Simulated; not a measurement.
# GaAs: zone-centre modes as displacements

GaAs, hexagonal, space group P6₃mc (No. 186), with a = 3.948 Å and c = 6.512 Å. Drawn are three of the zone-centre modes. The arrows give direction and relative size of each atom's displacement. Modes computed with LDA by linear response (a plane-wave cutoff of 420 eV and 12 × 12 × 6 k-points), at the computed lattice constants.

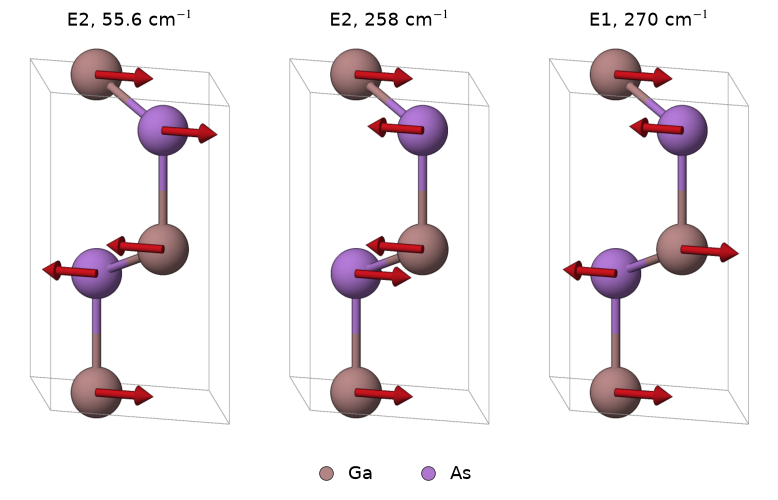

The E2 mode at 55.6 cm⁻¹ is twofold, so the motion can also point elsewhere; in it Ga has 50 % of the kinetic energy. It absorbs no infrared light. The E2 mode at 258 cm⁻¹ is twofold, so the motion can also point elsewhere; in it As has 50 % of the kinetic energy. It absorbs no infrared light. The E1 mode at 270 cm⁻¹ is twofold, so the motion can also point elsewhere; in it Ga has 52 % of the kinetic energy. It absorbs infrared light. For polar vibrations these are the transverse frequencies; the longitudinal partner, which the crystal's own electric field lifts, lies higher.

Run time: 6.8 min on 2 threads of Intel Xeon Platinum 8259CL at 2.50GHz (Skylake/Cascade Lake), shared host (DFPT phonons, LDA, GaAs, 4 atoms, k-mesh 12×12×6, cutoff 420 eV).
